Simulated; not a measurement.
# Nudged elastic band of Mg$_{9}$O$_{8}$ (part 1 of 3)

Mg$_{9}$O$_{8}$ (defect cell, 17 atoms in the cell), computed with DFT r2SCAN, scalar-relativistic, plane waves, PAW, PAW set soft_1, no spin polarisation.

The structure derives from an entry of the Crystallography Open Database. One setting was made poor on purpose. It belongs to a series of runs on one base structure; here: band between the two ends. Figures and captions count atoms from 1; the log counts them from 0 in places.

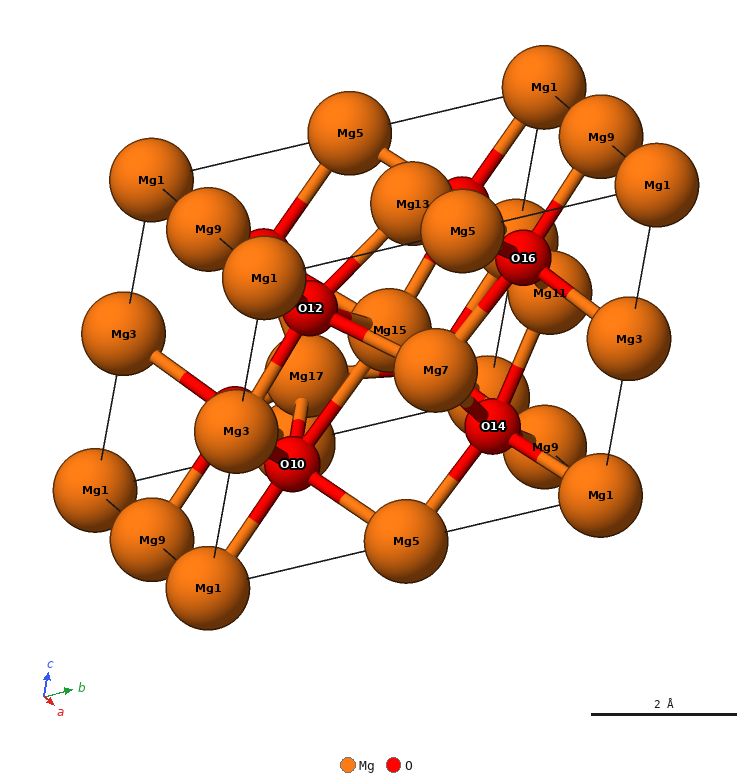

The input geometry (ball-and-stick view of the cell of the calculation, seen slightly off an axis; atoms are numbered from 1 in the order of the input). An atom can appear more than once, as a periodic image.

### Input
```yaml
crystal:
  lattice:
    - [0.0, 4.1752, 4.1752]
    - [4.1752, 0.0, 4.1752]
    - [4.1752, 4.1752, 0.0]
  atoms:
    - { symbol: Mg, position: [-0.00096123, -0.00161245, -0.00049446] }
    - { symbol: O, position: [0.24813035, 0.2474872, 0.24859671] }
    - { symbol: Mg, position: [-0.00095727, -0.00161922, 0.50443154] }
    - { symbol: O, position: [0.24813611, 0.24746918, 0.75715916] }
    - { symbol: Mg, position: [-0.00096184, 0.5033028, -0.00049336] }
    - { symbol: O, position: [0.24812523, 0.75602882, 0.24859441] }
    - { symbol: Mg, position: [-0.06825287, 0.52245773, 0.52357379] }
    - { symbol: O, position: [0.21747277, 0.76054176, 0.76167892] }
    - { symbol: Mg, position: [0.50396404, -0.00162042, -0.00048854] }
    - { symbol: O, position: [0.75669865, 0.24746547, 0.24860103] }
    - { symbol: Mg, position: [0.52311807, -0.06892022, 0.52358503] }
    - { symbol: O, position: [0.76120466, 0.21681109, 0.76167562] }
    - { symbol: Mg, position: [0.52310159, 0.52246017, -0.06778981] }
    - { symbol: O, position: [0.76120656, 0.76053568, 0.2179592] }
    - { symbol: Mg, position: [0.52311966, 0.52245573, 0.52358702] }
    - { symbol: O, position: [0.76120471, 0.76054386, 0.76167592] }
    - { symbol: Mg, position: [0.37528292, 0.37461004, 0.37574193] }
basis:
  ecutwfc: 500.0
kpoints:
  mp_grid: { grid: [3, 3, 3] }
hamiltonian:
  xc: r2scan
  pseudopotentials: { kind: paw, paw: { folder: soft_1 } }
scf:
  occupations: { method: gaussian, width: 0.05 }
  lower_state_search: "off"
  max_iter: 72
neb:
  images: 3
  f_tol: 0.05
  max_iterations: 45
  order_check: false
  max_displacement: 1.0
  optimiser: fire
  final_atoms:
    - { symbol: Mg, position: [0.0023102, 0.00086395, -0.00396699] }
    - { symbol: O, position: [0.24037211, 0.23895351, 0.28182377] }
    - { symbol: Mg, position: [0.00228905, 0.00099472, 0.50133674] }
    - { symbol: O, position: [0.24032183, 0.23893077, 0.73941871] }
    - { symbol: Mg, position: [0.07039331, 0.47645807, -0.02324797] }
    - { symbol: O, position: [0.24554702, 0.75133709, 0.25189897] }
    - { symbol: Mg, position: [0.00228773, 0.49549148, 0.50131704] }
    - { symbol: O, position: [0.24033167, 0.78141106, 0.73942425] }
    - { symbol: Mg, position: [0.47849232, 0.06727671, -0.02257067] }
    - { symbol: O, position: [0.75257587, 0.24245688, 0.2527065] }
    - { symbol: Mg, position: [0.4969716, 0.00088073, 0.50135653] }
    - { symbol: O, position: [0.78262007, 0.23899657, 0.73948964] }
    - { symbol: Mg, position: [0.4785178, 0.47687511, -0.02258868] }
    - { symbol: O, position: [0.75255858, 0.75236717, 0.25271983] }
    - { symbol: Mg, position: [0.47832896, 0.47702864, 0.56770634] }
    - { symbol: O, position: [0.75268483, 0.7522341, 0.74294014] }
    - { symbol: Mg, position: [0.62786735, 0.62390574, 0.12442704] }
```

Run on 4 threads of Arm Neoverse V1, 24 GiB of memory available, shared host.

Run as:
```bash
dft run input.yaml --threads 4 --pin off --max-ram 10240MiB --backend cpu --events-out ev --progress --plain --runs-dir out
```

### What the program printed
```
Warning: neb: disabling space-group detection — the band's intermediate images generally break the endpoint symmetry, so no spatial operation reduces the k-mesh or symmetrises the density, except that a semilocal band can use its path's symmetry ahead of convergence; time reversal is kept, so that k and −k are solved as one point where they differ and the mesh holds both, and exact exchange and, on two spinor components, a DFT+U term hold to it where the run has them: on two components no moment then forms, and a state that bears one, which a typed moment (crystal.atoms[].spin; refused beside efield: under a hybrid functional) reaches, can lie lower, under hf by electronvolts; crystal.symmetry.detect: false (a key that needs symmetry detection or time reversal refuses this as the deck is read) with time_reversal: false beside it drops time reversal too
Engine: dft, aarch64-unknown-linux-gnu
Pseudopotentials: kind: paw
Pseudopotential: Mg, paw, valence charge 10, recommended cutoff 500 eV (meta_gga), [file]
Pseudopotential: O, paw, valence charge 6, recommended cutoff 500 eV (meta_gga), [file]
Functional definition: r2SCAN
  parameter k0 = 0.174
  parameter k1 = 0.065
  parameter a1 = 4.9479
  exchange = r2scan_x(k0 = k0, k1 = k1, a1 = a1)
  correlation = r2scan_c
parallel-image band execution: 3 concurrent image workers
NEB image 0
Crystal: 17 atoms, lattice volume = 145.567 Å³
Basis set: ecut = 500 eV, 3695 PW (Γ), exchange–correlation on 180×180×180 points (64 copies of the dense FFT grid, shifted against one another)
Bands: 86, of which v1, the nominal top of the filled ones, is band 69 counted from 1 (68 counted from 0)
Symmetry: 1 space group operations
k-points: 14 of 27 (time reversal used)
Non-local potential: Mg, projectors of the file, l = 0: 3, l = 1: 2, l = 2: 1
Non-local potential: O, projectors of the file, l = 0: 2, l = 1: 2, l = 2: 1
PAW form: soft (Blöchl's): semilocal exchange-correlation on the pseudo side does not see the compensation charge
PAW frozen core: Mg, regenerated for the run's functional (the file was generated under x = pbe(κ = 0.804, μ = 0.2195149727645171), c = pbe(β = 0.06672455060314922))
PAW frozen core: O, regenerated for the run's functional (the file was generated under x = pbe(κ = 0.804, μ = 0.2195149727645171), c = pbe(β = 0.06672455060314922))
PAW one-centre angular grid: Mg, 302 points (default); XC on 224 Gauss nodes
PAW one-centre angular grid: O, 302 points (default); XC on 160 Gauss nodes
Initial density: superposition of atomic densities (chi_scale 0.1, normalization cell, long waves kept (reshape's long-wave potential 0.10 eV rms))
Initial wavefunctions: pseudopotential atomic-orbital guess
Functional: x = r2scan, c = r2scan; τ floored in thin density (d = 2e-4 eV/Å³)
SCF iter   1: F=-21890.323634 eV  HF=-21895.961044 eV  |F-HF|=5.64e0  |Δ(HF+E_count)|=         —  Δρ=9.00e-2  dr2=1.35e1  dr2_τ=7.26e-1  ethr=3.10e-3  ⟨swp⟩=6.4  Hψ=4859  notcnv=0  defer=61
preconditioner: auto → Resta (q_TF=auto, 2.704 Å⁻¹)  ε∞=3.2  [insulator: Δε(μ)=0.279 eV  Ē_g=16.786 eV  σ=0.050 eV  W_gap=1.00  n_scr=58 (ndim 8)  ℏωp=25.0 eV  f_vac=0.000  D(μ)=0.00/eV (n_scr^D=0)  ε∞_Penn≈3.2]
SCF iter   2: F=-21895.760430 eV  HF=-21895.487243 eV  |F-HF|=2.73e-1  |Δ(HF+E_count)|=   4.74e-1  Δρ=4.24e-2  dr2=2.46e0  dr2_τ=1.06e-1  ethr=3.10e-3  ⟨swp⟩=2.5  Hψ=2323  notcnv=0  defer=176
SCF iter   3: F=-21896.407958 eV  HF=-21896.328604 eV  |F-HF|=7.94e-2  |Δ(HF+E_count)|=   8.41e-1  Δρ=1.49e-2  dr2=1.94e-1  dr2_τ=4.04e-2  ethr=1.78e-3  ⟨swp⟩=2.4  Hψ=2014  notcnv=0  defer=152
SCF iter   4: F=-21896.447235 eV  HF=-21896.438503 eV  |F-HF|=8.73e-3  |Δ(HF+E_count)|=   1.10e-1  Δρ=5.17e-3  dr2=3.08e-2  dr2_τ=2.36e-3  ethr=1.41e-4  ⟨swp⟩=2.0  Hψ=1544  notcnv=0  defer=152
SCF iter   5: F=-21896.449812 eV  HF=-21896.454739 eV  |F-HF|=4.93e-3  |Δ(HF+E_count)|=   1.62e-2  Δρ=1.86e-3  dr2=7.81e-3  dr2_τ=2.60e-4  ethr=2.23e-5  ⟨swp⟩=2.0  Hψ=1651  notcnv=0  defer=152
SCF iter   6: F=-21896.454119 eV  HF=-21896.453842 eV  |F-HF|=2.77e-4  |Δ(HF+E_count)|=   8.97e-4  Δρ=5.08e-4  dr2=2.05e-4  dr2_τ=2.09e-5  ethr=5.66e-6  ⟨swp⟩=2.0  Hψ=1337  notcnv=0  defer=152
SCF iter   7: F=-21896.454144 eV  HF=-21896.454161 eV  |F-HF|=1.68e-5  |Δ(HF+E_count)|=   3.19e-4  Δρ=1.55e-4  dr2=4.12e-5  dr2_τ=2.16e-6  ethr=1.49e-7  ⟨swp⟩=2.0  Hψ=1571  notcnv=0  defer=152
SCF iter   8: F=-21896.454282 eV  HF=-21896.454283 eV  |F-HF|=8.02e-7  |Δ(HF+E_count)|=   1.22e-4  Δρ=5.00e-5  dr2=3.05e-6  dr2_τ=2.63e-7  ethr=2.98e-8  ⟨swp⟩=2.0  Hψ=1583  notcnv=0  defer=152
SCF iter   9: F=-21896.454284 eV  HF=-21896.454284 eV  |F-HF|=2.45e-8  |Δ(HF+E_count)|=   7.03e-7  Δρ=1.28e-5  dr2=1.16e-7  dr2_τ=1.85e-8  ethr=2.21e-9  ⟨swp⟩=2.0  Hψ=1466  notcnv=0  defer=152
SCF iter  10: F=-21896.454284 eV  HF=-21896.454284 eV  |F-HF|=3.20e-10  |Δ(HF+E_count)|=   5.59e-8  Δρ=1.81e-6  dr2=5.02e-9  dr2_τ=3.02e-10  ethr=7.25e-11  ⟨swp⟩=4.0  Hψ=3996  notcnv=0
SCF 1 converged in 10 iterations: F = -21896.454284 eV  dr2 = 5.02e-9
  greatest PAW one-centre occupation: 1.000 electrons in one spin orbital (limit 2), on the Mg atom at site 16 (counted from 0), in its partial waves of l = 0
NSCF: frozen V_eff on 14 k-points
NEB image 4
SCF iter   1: F=-21890.323891 eV  HF=-21895.912541 eV  |F-HF|=5.59e0  |Δ(HF+E_count)|=         —  Δρ=8.99e-2  dr2=1.34e1  dr2_τ=7.29e-1  ethr=3.10e-3  ⟨swp⟩=6.4  Hψ=4858  notcnv=0  defer=66
preconditioner: auto → Resta (q_TF=auto, 2.704 Å⁻¹)  ε∞=3.2  [insulator: Δε(μ)=0.235 eV  Ē_g=16.792 eV  σ=0.050 eV  W_gap=1.00  n_scr=58 (ndim 8)  ℏωp=25.0 eV  f_vac=0.000  D(μ)=0.02/eV (n_scr^D=0)  ε∞_Penn≈3.2]
SCF iter   2: F=-21895.794548 eV  HF=-21895.474764 eV  |F-HF|=3.20e-1  |Δ(HF+E_count)|=   4.38e-1  Δρ=4.22e-2  dr2=2.38e0  dr2_τ=1.07e-1  ethr=3.10e-3  ⟨swp⟩=2.5  Hψ=2322  notcnv=0  defer=176
SCF iter   3: F=-21896.404142 eV  HF=-21896.323512 eV  |F-HF|=8.06e-2  |Δ(HF+E_count)|=   8.49e-1  Δρ=1.51e-2  dr2=2.05e-1  dr2_τ=4.07e-2  ethr=1.73e-3  ⟨swp⟩=2.3  Hψ=2013  notcnv=0  defer=152
SCF iter   4: F=-21896.445773 eV  HF=-21896.438592 eV  |F-HF|=7.18e-3  |Δ(HF+E_count)|=   1.15e-1  Δρ=5.23e-3  dr2=3.19e-2  dr2_τ=2.44e-3  ethr=1.48e-4  ⟨swp⟩=2.3  Hψ=1548  notcnv=0  defer=152
SCF iter   5: F=-21896.448679 eV  HF=-21896.454648 eV  |F-HF|=5.97e-3  |Δ(HF+E_count)|=   1.61e-2  Δρ=2.04e-3  dr2=9.35e-3  dr2_τ=3.27e-4  ethr=2.31e-5  ⟨swp⟩=2.0  Hψ=1724  notcnv=0  defer=152
SCF iter   6: F=-21896.453823 eV  HF=-21896.453551 eV  |F-HF|=2.72e-4  |Δ(HF+E_count)|=   1.10e-3  Δρ=5.58e-4  dr2=2.85e-4  dr2_τ=2.20e-5  ethr=6.78e-6  ⟨swp⟩=2.0  Hψ=1329  notcnv=0  defer=152
SCF iter   7: F=-21896.453877 eV  HF=-21896.453903 eV  |F-HF|=2.59e-5  |Δ(HF+E_count)|=   3.52e-4  Δρ=1.70e-4  dr2=5.41e-5  dr2_τ=2.58e-6  ethr=2.06e-7  ⟨swp⟩=2.0  Hψ=1572  notcnv=0  defer=152
SCF iter   8: F=-21896.454015 eV  HF=-21896.454017 eV  |F-HF|=1.80e-6  |Δ(HF+E_count)|=   1.14e-4  Δρ=5.85e-5  dr2=4.60e-6  dr2_τ=3.05e-7  ethr=3.92e-8  ⟨swp⟩=2.0  Hψ=1505  notcnv=0  defer=152
SCF iter   9: F=-21896.454017 eV  HF=-21896.454017 eV  |F-HF|=2.52e-8  |Δ(HF+E_count)|=   6.91e-7  Δρ=1.27e-5  dr2=1.25e-7  dr2_τ=1.81e-8  ethr=3.33e-9  ⟨swp⟩=2.0  Hψ=1430  notcnv=0  defer=152
SCF iter  10: F=-21896.454018 eV  HF=-21896.454018 eV  |F-HF|=7.79e-10  |Δ(HF+E_count)|=   6.20e-8  Δρ=2.26e-6  dr2=6.57e-9  dr2_τ=5.58e-10  ethr=7.25e-11  ⟨swp⟩=4.0  Hψ=3999  notcnv=0
SCF 2 converged in 10 iterations: F = -21896.454018 eV  dr2 = 6.57e-9
NSCF: frozen V_eff on 14 k-points
NEB end point (image 0): max|allowed force component| = 2.369e-2 eV/Å (the criterion of neb.relax_end_points is 1.000e-2)
NEB end point (image 4): max|allowed force component| = 2.886e-2 eV/Å (the criterion of neb.relax_end_points is 1.000e-2)
NEB image 1
[...]
Initial density: superposition of atomic densities (chi_scale 0.1, normalization cell, long waves kept (reshape's long-wave potential 0.09 eV rms))
preconditioner: auto → Resta (q_TF=auto, 2.704 Å⁻¹)  ε∞=3.8  [insulator: Δε(μ)=0.090 eV  Ē_g=13.041 eV  σ=0.050 eV  W_gap=0.75  n_scr=58 (ndim 8)  ℏωp=21.8 eV  f_vac=0.000  D(μ)=4.78/eV (n_scr^D=26)  ε∞_Penn≈3.8]
  greatest PAW one-centre occupation: 1.002 electrons in one spin orbital (limit 2), on the Mg atom at site 16 (counted from 0), in its partial waves of l = 1
NEB image 2
Initial density: superposition of atomic densities (chi_scale 0.1, normalization cell, long waves kept (reshape's long-wave potential 0.08 eV rms))
preconditioner: auto → Resta (q_TF=auto, 2.704 Å⁻¹)  ε∞=3.8  [insulator: Δε(μ)=0.113 eV  Ē_g=13.088 eV  σ=0.050 eV  W_gap=0.89  n_scr=58 (ndim 8)  ℏωp=21.8 eV  f_vac=0.000  D(μ)=0.89/eV (n_scr^D=0)  ε∞_Penn≈3.8]
  greatest PAW one-centre occupation: 1.004 electrons in one spin orbital (limit 2), on the Mg atom at site 16 (counted from 0), in its partial waves of l = 1
NEB image 3
preconditioner: auto → Resta (q_TF=auto, 2.704 Å⁻¹)  ε∞=3.8  [insulator: Δε(μ)=0.075 eV  Ē_g=13.046 eV  σ=0.050 eV  W_gap=0.68  n_scr=58 (ndim 8)  ℏωp=21.8 eV  f_vac=0.000  D(μ)=5.45/eV (n_scr^D=50)  ε∞_Penn≈3.8]
NEB iter   1: max|band force component| = 9.492e0 eV/Å  barrier→ = 6.5481 eV  barrier← = 6.5478 eV  Δτ_max = 0.1933 Å  (49 SCF iters)
NEB image 1
Initial density: handed on by an earlier stage of this run
Initial wavefunctions: those handed on with the density
preconditioner: auto → Resta (q_TF=auto, 2.704 Å⁻¹)  ε∞=3.7  [insulator: Δε(μ)=0.079 eV  Ē_g=13.294 eV  σ=0.050 eV  W_gap=0.64  n_scr=58 (ndim 8)  ℏωp=21.8 eV  f_vac=0.000  D(μ)=4.49/eV (n_scr^D=26)  ε∞_Penn≈3.7]
  greatest PAW one-centre occupation: 1.001 electrons in one spin orbital (limit 2), on the Mg atom at site 16 (counted from 0), in its partial waves of l = 1
NEB image 2
preconditioner: auto → Resta (q_TF=auto, 2.704 Å⁻¹)  ε∞=3.7  [insulator: Δε(μ)=0.174 eV  Ē_g=13.245 eV  σ=0.050 eV  W_gap=0.53  n_scr=58 (ndim 8)  ℏωp=21.8 eV  f_vac=0.000  D(μ)=4.69/eV (n_scr^D=26)  ε∞_Penn≈3.7]
NEB image 3
preconditioner: auto → Resta (q_TF=auto, 2.704 Å⁻¹)  ε∞=3.7  [insulator: Δε(μ)=0.077 eV  Ē_g=13.297 eV  σ=0.050 eV  W_gap=0.63  n_scr=58 (ndim 8)  ℏωp=21.8 eV  f_vac=0.000  D(μ)=4.62/eV (n_scr^D=26)  ε∞_Penn≈3.7]
NEB iter   2: max|band force component| = 2.312e0 eV/Å  barrier→ = 2.5102 eV  barrier← = 2.5100 eV  Δτ_max = 0.2084 Å  (27 SCF iters)
[... from here on the SCF iterations and repeated set-up lines of each step are left out, up to the last step ...]
NEB image 1
NEB image 2
NEB image 3
NEB iter   3: max|band force component| = 4.635e0 eV/Å  barrier→ = 3.0092 eV  barrier← = 3.0089 eV  Δτ_max = 0.0236 Å  (27 SCF iters)
NEB image 1
NEB image 2
NEB image 3
NEB iter   4: max|band force component| = 3.842e0 eV/Å  barrier→ = 2.5418 eV  barrier← = 2.5416 eV  Δτ_max = 0.0431 Å  (22 SCF iters)
NEB image 1
NEB image 2
NEB image 3
NEB iter   5: max|band force component| = 2.476e0 eV/Å  barrier→ = 1.9132 eV  barrier← = 1.9129 eV  Δτ_max = 0.0553 Å  (23 SCF iters)
NEB image 1
NEB image 2
NEB image 3
NEB iter   6: max|band force component| = 9.089e-1 eV/Å  barrier→ = 1.4945 eV  barrier← = 1.4942 eV  Δτ_max = 0.0568 Å  (23 SCF iters)
NEB image 1
NEB image 2
NEB image 3
NEB iter   7: max|band force component| = 1.104e0 eV/Å  barrier→ = 1.4649 eV  barrier← = 1.4647 eV  Δτ_max = 0.0014 Å  (23 SCF iters)
NEB image 1
NEB image 2
NEB image 3
NEB iter   8: max|band force component| = 1.057e0 eV/Å  barrier→ = 1.4551 eV  barrier← = 1.4548 eV  Δτ_max = 0.0027 Å  (13 SCF iters)
NEB image 1
NEB image 2
NEB image 3
NEB iter   9: max|band force component| = 9.638e-1 eV/Å  barrier→ = 1.4366 eV  barrier← = 1.4363 eV  Δτ_max = 0.0039 Å  (15 SCF iters)
NEB image 1
NEB image 2
NEB image 3
NEB iter  10: max|band force component| = 8.295e-1 eV/Å  barrier→ = 1.4120 eV  barrier← = 1.4117 eV  Δτ_max = 0.0049 Å  (15 SCF iters)
NEB image 1
NEB image 2
NEB image 3
NEB iter  11: max|band force component| = 6.602e-1 eV/Å  barrier→ = 1.3844 eV  barrier← = 1.3841 eV  Δτ_max = 0.0057 Å  (17 SCF iters)
NEB image 1
NEB image 2
NEB image 3
NEB iter  12: max|band force component| = 5.859e-1 eV/Å  barrier→ = 1.3571 eV  barrier← = 1.3569 eV  Δτ_max = 0.0061 Å  (18 SCF iters)
NEB image 1
NEB image 2
NEB image 3
NEB iter  13: max|band force component| = 5.638e-1 eV/Å  barrier→ = 1.3332 eV  barrier← = 1.3329 eV  Δτ_max = 0.0067 Å  (18 SCF iters)
NEB image 1
NEB image 2
NEB image 3
NEB iter  14: max|band force component| = 5.361e-1 eV/Å  barrier→ = 1.3128 eV  barrier← = 1.3126 eV  Δτ_max = 0.0069 Å  (18 SCF iters)
NEB image 1
NEB image 2
NEB image 3
NEB iter  15: max|band force component| = 5.021e-1 eV/Å  barrier→ = 1.2983 eV  barrier← = 1.2980 eV  Δτ_max = 0.0086 Å  (18 SCF iters)
NEB image 1
NEB image 2
NEB image 3
NEB iter  16: max|band force component| = 4.801e-1 eV/Å  barrier→ = 1.2891 eV  barrier← = 1.2889 eV  CI = image 2  Δτ_max = 0.0104 Å  (18 SCF iters)
NEB image 1
NEB image 2
NEB image 3
NEB iter  17: max|band force component| = 5.103e-1 eV/Å  barrier→ = 1.2817 eV  barrier← = 1.2814 eV  CI = image 2  Δτ_max = 0.0123 Å  (20 SCF iters)
NEB image 1
NEB image 2
NEB image 3
NEB iter  18: max|band force component| = 4.993e-1 eV/Å  barrier→ = 1.2710 eV  barrier← = 1.2707 eV  CI = image 2  Δτ_max = 0.0144 Å  (20 SCF iters)
NEB image 1
NEB image 2
NEB image 3
NEB iter  19: max|band force component| = 4.134e-1 eV/Å  barrier→ = 1.2558 eV  barrier← = 1.2555 eV  CI = image 2  Δτ_max = 0.0165 Å  (20 SCF iters)
NEB image 1
NEB image 2
NEB image 3
NEB iter  20: max|band force component| = 3.562e-1 eV/Å  barrier→ = 1.2431 eV  barrier← = 1.2429 eV  CI = image 2  Δτ_max = 0.0197 Å  (20 SCF iters)
NEB image 1
NEB image 2
NEB image 3
NEB iter  21: max|band force component| = 2.716e-1 eV/Å  barrier→ = 1.2441 eV  barrier← = 1.2439 eV  CI = image 2  Δτ_max = 0.0013 Å  (20 SCF iters)
NEB image 1
NEB image 2
NEB image 3
NEB iter  22: max|band force component| = 2.628e-1 eV/Å  barrier→ = 1.2422 eV  barrier← = 1.2419 eV  CI = image 2  Δτ_max = 0.0023 Å  (14 SCF iters)
NEB image 1
NEB image 2
NEB image 3
NEB iter  23: max|band force component| = 2.454e-1 eV/Å  barrier→ = 1.2394 eV  barrier← = 1.2392 eV  CI = image 2  Δτ_max = 0.0033 Å  (15 SCF iters)
NEB image 1
NEB image 2
NEB image 3
NEB iter  24: max|band force component| = 2.197e-1 eV/Å  barrier→ = 1.2372 eV  barrier← = 1.2370 eV  CI = image 2  Δτ_max = 0.0042 Å  (15 SCF iters)
NEB image 1
NEB image 2
NEB image 3
NEB iter  25: max|band force component| = 1.866e-1 eV/Å  barrier→ = 1.2362 eV  barrier← = 1.2360 eV  CI = image 2  Δτ_max = 0.0050 Å  (17 SCF iters)
NEB image 1
NEB image 2
NEB image 3
NEB iter  26: max|band force component| = 1.668e-1 eV/Å  barrier→ = 1.2358 eV  barrier← = 1.2356 eV  CI = image 2  Δτ_max = 0.0010 Å  (17 SCF iters)
NEB image 1
NEB image 2
NEB image 3
NEB iter  27: max|band force component| = 1.437e-1 eV/Å  barrier→ = 1.2353 eV  barrier← = 1.2351 eV  CI = image 2  Δτ_max = 0.0017 Å  (12 SCF iters)
NEB image 1
NEB image 2
NEB image 3
NEB iter  28: max|band force component| = 1.362e-1 eV/Å  barrier→ = 1.2347 eV  barrier← = 1.2344 eV  CI = image 2  Δτ_max = 0.0020 Å  (12 SCF iters)
NEB image 1
NEB image 2
NEB image 3
NEB iter  29: max|band force component| = 1.251e-1 eV/Å  barrier→ = 1.2344 eV  barrier← = 1.2341 eV  CI = image 2  Δτ_max = 0.0024 Å  (14 SCF iters)
NEB image 1
NEB image 2
NEB image 3
NEB iter  30: max|band force component| = 1.104e-1 eV/Å  barrier→ = 1.2345 eV  barrier← = 1.2342 eV  CI = image 2  Δτ_max = 0.0005 Å  (14 SCF iters)
NEB image 1
NEB image 2
NEB image 3
NEB iter  31: max|band force component| = 1.074e-1 eV/Å  barrier→ = 1.2344 eV  barrier← = 1.2341 eV  CI = image 2  Δτ_max = 0.0009 Å  (11 SCF iters)
NEB image 1
NEB image 2
NEB image 3
NEB iter  32: max|band force component| = 1.014e-1 eV/Å  barrier→ = 1.2342 eV  barrier← = 1.2340 eV  CI = image 2  Δτ_max = 0.0013 Å  (12 SCF iters)
NEB image 1
NEB image 2
NEB image 3
NEB iter  33: max|band force component| = 9.268e-2 eV/Å  barrier→ = 1.2341 eV  barrier← = 1.2339 eV  CI = image 2  Δτ_max = 0.0017 Å  (14 SCF iters)
NEB image 1
NEB image 2
```

Time and hardware: the r2SCAN path search behind this (17 atoms in its input) took 26 min (wall time) on 4 threads of Arm Neoverse V1. The machine was shared with other jobs. The program was a development build.
